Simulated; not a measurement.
# Atoms in CsO₂

CsO₂ in the orthorhombic space group Cmmm, with a = 4.839 Å, b = 6.464 Å and c = 3.784 Å. Cell and atoms were relaxed with PBEsol.

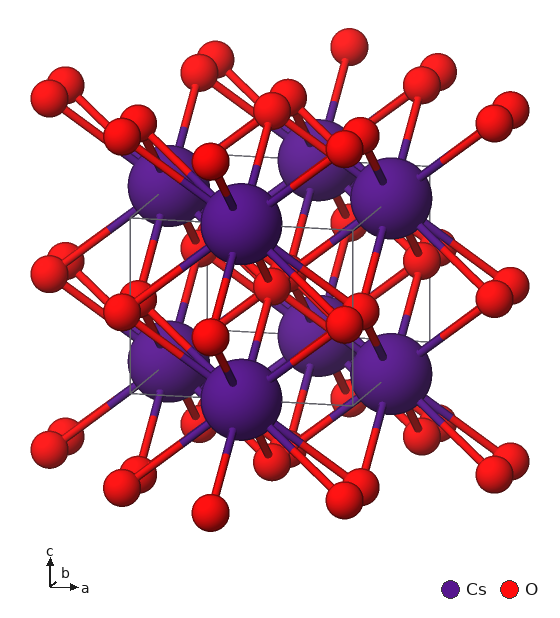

Thin lines mark the conventional cell. Atoms beyond the cell are drawn where they complete the neighbours of those inside.

Around each Cs lie twelve O, 3.14–3.19 Å away. Each O is bound to six Cs and one O. Taken together, the bonds run through the whole crystal in three dimensions.

With 2 formula units in a cell of 118.4 Å³ the density is 4.63 g/cm³. Whether CsO₂ takes this structure at room conditions isn't tested here.

Cost of the run (cell relaxation, PBEsol, spin-polarised, CsO2, 3 atoms, k-mesh 10×10×10, cutoff 420 eV): 29 s of wall time on 4 threads of Intel Xeon 6975P-C (Granite Rapids), shared host.
